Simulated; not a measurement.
# Mo: elastic-constant calculation

System: Mo (1 atom in the cell).
Method: DFT, LDA, plane waves, PAW, no spin polarisation.

The structure derives from an entry of the Crystallography Open Database. Figures and captions count atoms from 1; the log counts them from 0 in places.

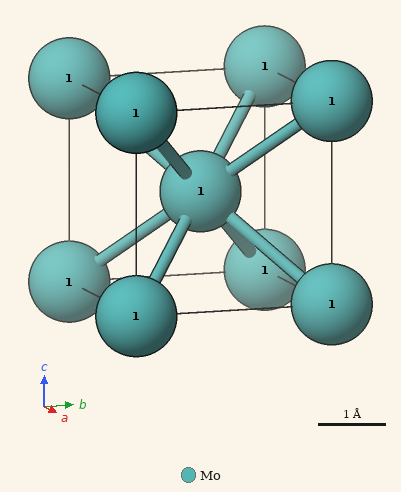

Fig. 1: The structure as given in the input (ball-and-stick view of the cell 2 times as large as that of the calculation, set on its symmetry axes, seen slightly off an axis; atoms are numbered from 1 in the order of the input). An atom can appear more than once, as a periodic image. Near neighbours in the periodic cell (some may lie outside the picture): Mo has 8 Mo at 2.69 Å.

## Input
```yaml
crystal:
  lattice:
    - [-1.55582853567, 1.55582853567, 1.55582853567]
    - [1.55582853567, -1.55582853567, 1.55582853567]
    - [1.55582853567, 1.55582853567, -1.55582853567]
  atoms:
    - { symbol: Mo, position: [0.0, 0.0, 0.0] }
kpoints:
  mp_grid: { grid: [24, 24, 24] }
scf:
  occupations: { method: fermi_dirac, width: 0.08 }
  algorithm: density_mixing
hamiltonian:
  xc: lda
  pseudopotentials: { kind: paw }
elastic:
  mode: relaxed_ion
  stencil: four_point
  amplitude: 0.003
```

Hardware: 1 thread of Arm Neoverse V2, 24 GiB of memory available, shared host.

Command:
```bash
dft run input.yaml --threads 1 --pin off --max-ram 2560MiB --backend cpu --events-out ev --progress --plain --runs-dir out
```

## Log
```
Engine: dft, aarch64-unknown-linux-gnu
Pseudopotentials: kind: paw
Pseudopotential: Mo, paw, valence charge 14, recommended cutoff 420 eV (normal), Mo.paw
Functional definition: SPW92
  exchange = slater_x
  correlation = pw_c
Crystal: 1 atoms, lattice volume = 15.064 Å³
Basis set: ecut = 420 eV, 321 PW (Γ)
Bands: 11, of which v1, the nominal top of the filled ones, is band 7 counted from 1 (6 counted from 0)
Symmetry: 48 space group operations
Space group: Im-3m (ITA 229), of the structure as read, at distance tolerance 2.5e-5 Å
k-points: 413 of 13824
Non-local potential: Mo, projectors of the file, l = 0: 3, l = 1: 2, l = 2: 2, l = 3: 1
PAW form: soft (Blöchl's): semilocal exchange-correlation on the pseudo side does not see the compensation charge
PAW frozen core: Mo, regenerated for the run's functional, and the local potential with it (the file was generated under x = pbe(κ = 0.804, μ = 0.2195149727645171), c = pbe(β = 0.06672455060314922))
PAW one-centre angular grid: Mo, 590 points (default); XC on 64 Gauss nodes
Initial density: superposition of atomic densities (neutral atoms: chi_scale 0, normalization atom), corrected by the library's trained network
Initial wavefunctions: pseudopotential atomic-orbital guess
Functional: x = slater, c = lda
SCF iter   1: F=—  HF=-4842.866951 eV  |F-HF|=—  |Δ(HF+E_count)|=         —  Δρ=7.59e-3  dr2=2.02e-3  ethr=1.77e-3  ⟨swp⟩=5.0  Hψ=26940  notcnv=0
preconditioner: auto → none  [metal: Δε(μ)=0.027 eV  Ē_g=8.641 eV  σ=0.080 eV  W_gap=0.08  n_scr=0 (ndim 8)  ℏωp=23.4 eV  f_vac=0.000  D(μ)=0.63/eV (n_scr^D=0)]
SCF iter   2: F=—  HF=-4842.866503 eV  |F-HF|=—  |Δ(HF+E_count)|=   4.48e-4  Δρ=3.70e-3  dr2=4.35e-4  ethr=1.44e-5  ⟨swp⟩=1.8  Hψ=8629  notcnv=0
SCF iter   3: F=—  HF=-4842.866438 eV  |F-HF|=—  |Δ(HF+E_count)|=   6.50e-5  Δρ=5.58e-4  dr2=3.60e-5  ethr=3.10e-6  ⟨swp⟩=3.0  Hψ=7424  notcnv=0
SCF iter   4: F=—  HF=-4842.866423 eV  |F-HF|=—  |Δ(HF+E_count)|=   1.55e-5  Δρ=1.04e-4  dr2=6.27e-7  ethr=2.57e-7  ⟨swp⟩=2.0  Hψ=6601  notcnv=0
SCF iter   5: F=—  HF=-4842.866423 eV  |F-HF|=—  |Δ(HF+E_count)|=   1.53e-7  Δρ=5.35e-5  dr2=1.75e-7  ethr=4.48e-9  ⟨swp⟩=2.0  Hψ=7442  notcnv=0
SCF iter   6: F=—  HF=-4842.866423 eV  |F-HF|=—  |Δ(HF+E_count)|=   7.48e-8  Δρ=1.69e-5  dr2=1.59e-8  ethr=1.25e-9  ⟨swp⟩=2.2  Hψ=7488  notcnv=0
SCF iter   7: F=—  HF=-4842.866423 eV  |F-HF|=—  |Δ(HF+E_count)|=   7.44e-9  Δρ=1.70e-6  dr2=1.56e-10  ethr=1.14e-10  ⟨swp⟩=2.0  Hψ=7308  notcnv=0
SCF iter   8: F=—  HF=-4842.866423 eV  |F-HF|=—  |Δ(HF+E_count)|=  5.82e-11  Δρ=7.09e-8  dr2=2.60e-13  ethr=1.11e-12  ⟨swp⟩=2.0  Hψ=7443  notcnv=0
SCF iter   9: F=-4842.866423 eV  HF=-4842.866423 eV  |F-HF|=0.00e0  |Δ(HF+E_count)|=    0.00e0  Δρ=2.88e-9  dr2=5.33e-16  ethr=1.00e-12  ⟨swp⟩=4.0  Hψ=14336  notcnv=0
SCF 1 converged in 9 iterations: F = -4842.866423 eV  dr2 = 5.33e-16
  greatest PAW one-centre occupation: 0.999 electrons in one spin orbital (limit 2), on the Mo atom at site 0 (counted from 0), in its partial waves of l = 0
Crystal: 1 atoms, lattice volume = 14.974 Å³
Symmetry: 16 space group operations
k-points: 1063 of 13824
Initial density: handed on by an earlier stage of this run
Initial wavefunctions: those handed on with the density
iter 1 solved again at ethr=3.71e-7 eV; its pass at ethr=3.10e-3 eV (dr2=5.19e-5 eV) is discarded
SCF iter   1: F=—  HF=-4842.865556 eV  |F-HF|=—  |Δ(HF+E_count)|=         —  Δρ=7.65e-4  dr2=2.60e-5  ethr=3.71e-7  ⟨swp⟩=3.0  Hψ=88714  notcnv=0  defer=11
preconditioner: auto → none  [metal: Δε(μ)=0.013 eV  Ē_g=8.691 eV  σ=0.080 eV  W_gap=0.04  n_scr=0 (ndim 8)  ℏωp=23.5 eV  f_vac=0.000  D(μ)=0.63/eV (n_scr^D=0)]
SCF iter   2: F=—  HF=-4842.865555 eV  |F-HF|=—  |Δ(HF+E_count)|=   6.48e-7  Δρ=3.66e-4  dr2=5.94e-6  ethr=1.86e-7  ⟨swp⟩=1.0  Hψ=11679  notcnv=0  defer=11
SCF iter   3: F=—  HF=-4842.865555 eV  |F-HF|=—  |Δ(HF+E_count)|=   2.64e-7  Δρ=1.34e-5  dr2=1.76e-8  ethr=4.24e-8  ⟨swp⟩=1.0  Hψ=11679  notcnv=0  defer=11
SCF iter   4: F=—  HF=-4842.865555 eV  |F-HF|=—  |Δ(HF+E_count)|=   3.01e-8  Δρ=5.29e-6  dr2=1.14e-9  ethr=1.25e-10  ⟨swp⟩=2.0  Hψ=17943  notcnv=0  defer=11
SCF iter   5: F=—  HF=-4842.865555 eV  |F-HF|=—  |Δ(HF+E_count)|=  1.31e-10  Δρ=8.81e-7  dr2=4.07e-11  ethr=8.16e-12  ⟨swp⟩=2.0  Hψ=18991  notcnv=0  defer=11
SCF iter   6: F=—  HF=-4842.865555 eV  |F-HF|=—  |Δ(HF+E_count)|=  1.82e-12  Δρ=1.44e-7  dr2=8.63e-13  ethr=2.91e-13 (applied; sched 1.00e-12)  ⟨swp⟩=2.1  Hψ=18838  notcnv=0  defer=14
SCF iter   7: F=-4842.865555 eV  HF=-4842.865555 eV  |F-HF|=0.00e0  |Δ(HF+E_count)|=    0.00e0  Δρ=2.22e-8  dr2=2.65e-14  ethr=1.00e-12  ⟨swp⟩=4.0  Hψ=37208  notcnv=0
SCF 2 converged in 7 iterations: F = -4842.865555 eV  dr2 = 2.65e-14
Crystal: 1 atoms, lattice volume = 15.155 Å³
iter 1 solved again at ethr=4.91e-10 eV; its pass at ethr=3.10e-3 eV (dr2=6.87e-8 eV) is discarded
SCF iter   1: F=—  HF=-4842.865556 eV  |F-HF|=—  |Δ(HF+E_count)|=         —  Δρ=9.54e-5  dr2=7.33e-8  ethr=4.91e-10  ⟨swp⟩=2.2  Hψ=81377  notcnv=0  defer=10
preconditioner: auto → none  [metal: Δε(μ)=0.001 eV  Ē_g=8.585 eV  σ=0.080 eV  W_gap=0.00  n_scr=0 (ndim 8)  ℏωp=23.4 eV  f_vac=0.000  D(μ)=0.64/eV (n_scr^D=0)]
SCF iter   2: F=—  HF=-4842.865556 eV  |F-HF|=—  |Δ(HF+E_count)|=   3.75e-7  Δρ=4.71e-5  dr2=1.03e-8  ethr=4.91e-10  ⟨swp⟩=2.5  Hψ=16476  notcnv=0  defer=10
SCF iter   3: F=—  HF=-4842.865556 eV  |F-HF|=—  |Δ(HF+E_count)|=   1.21e-7  Δρ=1.20e-5  dr2=8.89e-10  ethr=7.36e-11  ⟨swp⟩=1.0  Hψ=11777  notcnv=0  defer=10
SCF iter   4: F=—  HF=-4842.865557 eV  |F-HF|=—  |Δ(HF+E_count)|=   8.33e-9  Δρ=6.74e-7  dr2=4.27e-12  ethr=6.35e-12  ⟨swp⟩=2.6  Hψ=17913  notcnv=0  defer=10
SCF iter   5: F=—  HF=-4842.865557 eV  |F-HF|=—  |Δ(HF+E_count)|=  2.55e-11  Δρ=9.48e-8  dr2=1.12e-13  ethr=3.05e-14 (applied; sched 1.00e-12)  ⟨swp⟩=2.8  Hψ=19384  notcnv=0  defer=14
SCF iter   6: F=-4842.865557 eV  HF=-4842.865557 eV  |F-HF|=9.09e-13  |Δ(HF+E_count)|=  9.09e-13  Δρ=3.41e-9  dr2=1.13e-15  ethr=1.00e-12  ⟨swp⟩=3.0  Hψ=31034  notcnv=0
SCF 3 converged in 6 iterations: F = -4842.865557 eV  dr2 = 1.13e-15
Crystal: 1 atoms, lattice volume = 15.109 Å³
SCF iter   1: F=—  HF=-4842.866202 eV  |F-HF|=—  |Δ(HF+E_count)|=         —  Δρ=1.15e-5  dr2=4.12e-10  ethr=1.00e-12  ⟨swp⟩=8.8  Hψ=95620  notcnv=0  defer=10
preconditioner: auto → none  [metal: Δε(μ)=0.015 eV  Ē_g=8.612 eV  σ=0.080 eV  W_gap=0.05  n_scr=0 (ndim 8)  ℏωp=23.4 eV  f_vac=0.000  D(μ)=0.64/eV (n_scr^D=0)]
SCF iter   2: F=—  HF=-4842.866202 eV  |F-HF|=—  |Δ(HF+E_count)|=   6.04e-9  Δρ=5.75e-6  dr2=1.03e-10  ethr=1.00e-12  ⟨swp⟩=1.0  Hψ=20197  notcnv=0  defer=10
SCF iter   3: F=-4842.866202 eV  HF=-4842.866202 eV  |F-HF|=1.82e-12  |Δ(HF+E_count)|=   2.01e-9  Δρ=7.64e-9  dr2=5.64e-15  ethr=1.00e-12  ⟨swp⟩=3.1  Hψ=40692  notcnv=0
SCF 4 converged in 3 iterations: F = -4842.866202 eV  dr2 = 5.64e-15
Crystal: 1 atoms, lattice volume = 15.019 Å³
SCF iter   1: F=—  HF=-4842.866210 eV  |F-HF|=—  |Δ(HF+E_count)|=         —  Δρ=1.72e-7  dr2=9.66e-13  ethr=1.00e-12  ⟨swp⟩=9.1  Hψ=97529  notcnv=0  defer=10
preconditioner: auto → none  [metal: Δε(μ)=0.009 eV  Ē_g=8.664 eV  σ=0.080 eV  W_gap=0.03  n_scr=0 (ndim 8)  ℏωp=23.5 eV  f_vac=0.000  D(μ)=0.63/eV (n_scr^D=0)]
SCF iter   2: F=—  HF=-4842.866210 eV  |F-HF|=—  |Δ(HF+E_count)|=  1.82e-12  Δρ=8.38e-8  dr2=1.85e-13  ethr=6.90e-15 (applied; sched 1.00e-12)  ⟨swp⟩=1.7  Hψ=22784  notcnv=0  defer=14
SCF iter   3: F=-4842.866210 eV  HF=-4842.866210 eV  |F-HF|=9.09e-13  |Δ(HF+E_count)|=  1.82e-12  Δρ=9.60e-9  dr2=6.54e-15  ethr=1.00e-12  ⟨swp⟩=3.9  Hψ=33208  notcnv=0
SCF 5 converged in 3 iterations: F = -4842.866210 eV  dr2 = 6.54e-15
Symmetry: 8 space group operations
k-points: 1963 of 13824
iter 1 solved again at ethr=1.36e-7 eV; its pass at ethr=3.10e-3 eV (dr2=1.90e-5 eV) is discarded
SCF iter   1: F=—  HF=-4842.866249 eV  |F-HF|=—  |Δ(HF+E_count)|=         —  Δρ=6.27e-4  dr2=2.55e-5  ethr=1.36e-7  ⟨swp⟩=3.5  Hψ=165343  notcnv=0  defer=15
preconditioner: auto → none  [metal: Δε(μ)=0.001 eV  Ē_g=8.637 eV  σ=0.080 eV  W_gap=0.00  n_scr=0 (ndim 8)  ℏωp=23.4 eV  f_vac=0.000  D(μ)=0.64/eV (n_scr^D=0)]
SCF iter   2: F=—  HF=-4842.866243 eV  |F-HF|=—  |Δ(HF+E_count)|=   6.23e-6  Δρ=2.74e-4  dr2=3.71e-6  ethr=1.36e-7  ⟨swp⟩=1.0  Hψ=21593  notcnv=0  defer=15
SCF iter   3: F=—  HF=-4842.866242 eV  |F-HF|=—  |Δ(HF+E_count)|=   1.20e-6  Δρ=3.12e-5  dr2=4.04e-8  ethr=2.65e-8  ⟨swp⟩=1.0  Hψ=21574  notcnv=0  defer=15
SCF iter   4: F=—  HF=-4842.866242 eV  |F-HF|=—  |Δ(HF+E_count)|=   3.31e-7  Δρ=3.58e-6  dr2=5.62e-10  ethr=2.89e-10  ⟨swp⟩=2.6  Hψ=33131  notcnv=0  defer=15
SCF iter   5: F=—  HF=-4842.866242 eV  |F-HF|=—  |Δ(HF+E_count)|=  7.55e-11  Δρ=7.04e-7  dr2=6.13e-11  ethr=4.02e-12  ⟨swp⟩=2.8  Hψ=35217  notcnv=0  defer=15
SCF iter   6: F=—  HF=-4842.866242 eV  |F-HF|=—  |Δ(HF+E_count)|=  2.36e-11  Δρ=1.38e-7  dr2=2.44e-12  ethr=4.38e-13 (applied; sched 1.00e-12)  ⟨swp⟩=2.0  Hψ=31734  notcnv=0  defer=17
SCF iter   7: F=-4842.866242 eV  HF=-4842.866242 eV  |F-HF|=0.00e0  |Δ(HF+E_count)|=    0.00e0  Δρ=2.35e-8  dr2=4.47e-14  ethr=1.00e-12  ⟨swp⟩=4.7  Hψ=72422  notcnv=0
SCF 6 converged in 7 iterations: F = -4842.866242 eV  dr2 = 4.47e-14
iter 1 solved again at ethr=2.32e-10 eV; its pass at ethr=3.10e-3 eV (dr2=3.25e-8 eV) is discarded
SCF iter   1: F=—  HF=-4842.866242 eV  |F-HF|=—  |Δ(HF+E_count)|=         —  Δρ=6.92e-5  dr2=3.23e-8  ethr=2.32e-10  ⟨swp⟩=2.1  Hψ=149565  notcnv=0  defer=15
SCF iter   2: F=—  HF=-4842.866242 eV  |F-HF|=—  |Δ(HF+E_count)|=   2.04e-7  Δρ=3.44e-5  dr2=5.19e-9  ethr=2.31e-10  ⟨swp⟩=2.0  Hψ=27152  notcnv=0  defer=15
SCF iter   3: F=—  HF=-4842.866242 eV  |F-HF|=—  |Δ(HF+E_count)|=   6.71e-8  Δρ=6.52e-6  dr2=3.40e-10  ethr=3.71e-11  ⟨swp⟩=1.0  Hψ=21648  notcnv=0  defer=15
SCF iter   4: F=—  HF=-4842.866242 eV  |F-HF|=—  |Δ(HF+E_count)|=   2.36e-9  Δρ=7.25e-7  dr2=4.65e-12  ethr=2.43e-12  ⟨swp⟩=2.0  Hψ=31924  notcnv=0  defer=15
SCF iter   5: F=-4842.866242 eV  HF=-4842.866242 eV  |F-HF|=0.00e0  |Δ(HF+E_count)|=  2.91e-11  Δρ=5.50e-8  dr2=4.80e-14  ethr=1.00e-12  ⟨swp⟩=2.5  Hψ=82066  notcnv=0
SCF 7 converged in 5 iterations: F = -4842.866242 eV  dr2 = 4.80e-14
SCF iter   1: F=—  HF=-4842.866378 eV  |F-HF|=—  |Δ(HF+E_count)|=         —  Δρ=1.63e-5  dr2=8.29e-10  ethr=1.00e-12  ⟨swp⟩=8.1  Hψ=168556  notcnv=0  defer=16
preconditioner: auto → none  [metal: Δε(μ)=0.010 eV  Ē_g=8.638 eV  σ=0.080 eV  W_gap=0.03  n_scr=0 (ndim 8)  ℏωp=23.4 eV  f_vac=0.000  D(μ)=0.64/eV (n_scr^D=0)]
SCF iter   2: F=—  HF=-4842.866378 eV  |F-HF|=—  |Δ(HF+E_count)|=   1.21e-8  Δρ=8.17e-6  dr2=2.07e-10  ethr=1.00e-12  ⟨swp⟩=1.0  Hψ=37297  notcnv=0  defer=16
SCF iter   3: F=-4842.866378 eV  HF=-4842.866378 eV  |F-HF|=9.09e-13  |Δ(HF+E_count)|=   4.04e-9  Δρ=2.23e-8  dr2=4.10e-14  ethr=1.00e-12  ⟨swp⟩=3.1  Hψ=72025  notcnv=0
SCF 8 converged in 3 iterations: F = -4842.866378 eV  dr2 = 4.10e-14
SCF iter   1: F=—  HF=-4842.866378 eV  |F-HF|=—  |Δ(HF+E_count)|=         —  Δρ=1.63e-5  dr2=8.28e-10  ethr=1.00e-12  ⟨swp⟩=8.2  Hψ=171184  notcnv=0  defer=10
SCF iter   2: F=—  HF=-4842.866378 eV  |F-HF|=—  |Δ(HF+E_count)|=   1.21e-8  Δρ=8.17e-6  dr2=2.07e-10  ethr=1.00e-12  ⟨swp⟩=1.0  Hψ=37297  notcnv=0  defer=10
SCF iter   3: F=-4842.866378 eV  HF=-4842.866378 eV  |F-HF|=1.82e-12  |Δ(HF+E_count)|=   4.04e-9  Δρ=2.14e-8  dr2=3.79e-14  ethr=1.00e-12  ⟨swp⟩=3.0  Hψ=71847  notcnv=0
SCF 9 converged in 3 iterations: F = -4842.866378 eV  dr2 = 3.79e-14
SCF converged after 9 iterations
Free energy (F): -4842.866423 eV
Harris-Foulkes:  -4842.866423 eV  (|F-HF|=0.00e0)
Internal energy: -4842.852871 eV  (E = F + TS)
E sigma→0 (E₀):  -4842.859647 eV
Entropy (-TS):   -0.013552 eV (-13.552 meV/atom)
Fermi energy:    21.775253 eV
--- Per-component energies (eV) ---
  E_band       = -45.782221
  E_kinetic    = 442.869425
  E_local      = -762.698401  (includes V_loc(G=0)·N_el)
  E_nonlocal   = 147.873995
  E_hartree    = 251.626336
  E_xc         = -183.043344
  E_vxc        = -229.474685  (∫ρ·V_xc dr)
  E_paw        = -3089.527707  (= ΣΔE_a)
  E_vpaw       = -147.605260  (= ΣTr[D̂ρ^β])
  E_aug_tail   = 0.000032  (compensation charges beyond the density's cutoff)
  E_ewald      = -1650.426023
  E_core_change = 0.472816  (= ΣΔE_core)
  E_smearing   = -0.013552  (= −TS)
  E_closure    = 0.000000  (closes the sum)
  Σ components = -4842.866423   (vs F -4842.866423, Δ=0.00e0)
--- Forces (eV/Å), atoms counted from 1 ---
  atom   1  Mo    -0.00000000     0.00000000    -0.00000000
  max |Σ_I F_I| component: 4.62e-32 eV/Å
--- Stress (GPa, compression-positive) ---
       -0.018329      -0.000000       0.000000
        0.000000      -0.018329       0.000000
        0.000000      -0.000000      -0.018329
  P = ⅓ Tr σ = -0.0183 GPa (-0.183 kbar)
--- Band table (eV; the first three rows and the last of 413) ---
  k-point 0: bands = ["-39.4126", "-12.6313", "-12.6313", "-12.6313", "14.3758", "20.2946", "20.2946", "20.2946", "23.4329", "23.4329", "36.5057"]
  k-point 1: bands = ["-39.4074", "-12.6604", "-12.6402", "-12.6315", "14.4570", "20.2481", "20.2879", "20.3709", "23.3608", "23.4338", "36.5690"]
  k-point 2: bands = ["-39.3923", "-12.7455", "-12.6662", "-12.6322", "14.6934", "20.1145", "20.2614", "20.5982", "23.1788", "23.4384", "36.7400"]
  k-point 412: bands = ["-38.8872", "-13.7170", "-13.7170", "-13.7170", "15.9978", "15.9978", "25.9589", "25.9589", "25.9589", "31.0562", "31.0562"]
--- Elastic constants: 2 strain directions × 4 members + reference (group order 48) ---
  dense FFT box of the reference and of every strained cell: 20×20×20
  strains applied: 11, 23; error gains: componentwise 1.00 (the most a stress slope's error grows in a printed constant), spectral 1.73 (1 for all six strains in a standard setting)
  C = ∂σ_k/∂η_j (tension-positive GPa; Voigt order 11 22 33 23 13 12):
       512.432    182.547    182.547     -0.000      0.000      0.000
       182.547    512.432    182.547      0.000      0.000      0.000
       182.547    182.547    512.432     -0.000      0.000      0.000
        -0.000     -0.000      0.000    107.022      0.000      0.000
        -0.000     -0.000      0.000     -0.000    107.022     -0.000
         0.000     -0.000     -0.000      0.000      0.000    107.022
  reference stress σ⁰ (GPa):      0.018      0.018      0.018      0.000     -0.000      0.000
  C* (energy form; C + prestress term) asymmetry max|C*_kj − C*_jk| = 5.684e-14 GPa — a small one proves nothing (zero by symmetry where the batch's group is 432, −43m or m−3m); a large one is finite-difference/SCF noise where every solve meets its electron count
  moduli (Voigt/Reuss/Hill, GPa): K = 292.51/292.51/292.51   G = 130.19/124.51/127.35   E = 333.63   ν = 0.310
  mechanically stable: yes (min eigenvalue of sym C = 107.02 GPa)
  strain η (Voigt 11):  stress-route row diagonal C_11 = 512.43 GPa, energy-path curvature d²(F+E_count+ΔE)/dδ²/Ω₀ = 512.39 GPa
    cells at ±δ against ±2δ: C31 182.56 and 182.61 GPa, apart by 0.01 % of the column's largest entry
         δ    σ_11 (GPa)             F (eV)   n_scf  n_hpsi   n_pw
    -6.000e-3      -3.1161       -4842.8655553       7  217812    321   relax 0 steps, max|allowed force component| 0.00e0 eV/Å
    -3.000e-3      -1.5339       -4842.8662102       3  166285    321   relax 0 steps, max|allowed force component| 0.00e0 eV/Å
     3.000e-3       1.5408       -4842.8662024       3  169273    321   relax 0 steps, max|allowed force component| 0.00e0 eV/Å
     6.000e-3       3.0336       -4842.8655565       6  190725    321   relax 0 steps, max|allowed force component| 0.00e0 eV/Å
  strain η (Voigt 23):  stress-route row diagonal C_44 = 107.02 GPa, energy-path curvature d²(F+E_count+ΔE)/dδ²/Ω₀ = 106.98 GPa
    cells at ±δ against ±2δ: C44 107.02 and 107.01 GPa, apart by 0.01 % of the column's largest entry
         δ    σ_23 (GPa)             F (eV)   n_scf  n_hpsi   n_pw
    -6.000e-3      -0.6420       -4842.8662421       7  404578    321   relax 0 steps, max|allowed force component| 0.00e0 eV/Å
    -3.000e-3      -0.3211       -4842.8663779       3  303888    321   relax 0 steps, max|allowed force component| 0.00e0 eV/Å
     3.000e-3       0.3211       -4842.8663779       3  301446    321   relax 0 steps, max|allowed force component| 0.00e0 eV/Å
     6.000e-3       0.6420       -4842.8662421       5  335921    321   relax 0 steps, max|allowed force component| 0.00e0 eV/Å
```

## File elastic.tsv
```
# convention: tension-positive GPa; Voigt order 11 22 33 23 13 12; engineering shear strains; stresses and constants hold the Pulay correction, whose part of sigma0, of c and of each member's stress the lines and columns named pulay_correction_..._gpa give (of
# sigma0_gpa = 1.8329386303e-2 1.8329386303e-2 1.8329386303e-2 1.3896667098e-16 -7.8747780224e-16 7.2378474470e-17
# pulay_correction_sigma0_gpa = -1.2515395142e-2 -1.2515395142e-2 -1.2515395142e-2 -5.6545683180e-20 -3.3927409908e-20 2.2618273272e-20
# c_energy_asymmetry_gpa = 5.6843418861e-14
# group_order = 48
# error_gain_componentwise = 1.0000000000e0	error_gain_spectral = 1.7320508076e0
# k_voigt_gpa = 2.9250863495e2	k_reuss_gpa = 2.9250863495e2	k_hill_gpa = 2.9250863495e2
# g_voigt_gpa = 1.3018984510e2	g_reuss_gpa = 1.2451073326e2	g_hill_gpa = 1.2735028918e2
# youngs_gpa = 3.3363267558e2	poisson = 3.0990152328e-1
# min_eigenvalue_gpa = 1.0702161730e2	stable = true
# k	c_k1_gpa	c_k2_gpa	c_k3_gpa	c_k4_gpa	c_k5_gpa	c_k6_gpa	c_energy_k1_gpa	c_energy_k2_gpa	c_energy_k3_gpa	c_energy_k4_gpa	c_energy_k5_gpa	c_energy_k6_gpa	pulay_correction_c_k1_gpa	pulay_correction_c_k2_gpa	pulay_correction_c_k3_gpa	pulay_correction_c_k4_gpa	pu
```

## Key numbers

```tsv
quantity	value
outcome	converged
space group (tolerance 0.01 Å)	Im-3m (229)
electrons treated	14
free energy	−4842.8664 eV
Fermi energy	21.775 eV
pressure	−0.02 GPa
largest force (length of the vector)	under 0.001 eV/Å
wall time	91 s
peak memory	0.61 GiB
```

## Remarks

Settings chosen away from the usual ones: scf.algorithm = "density_mixing".
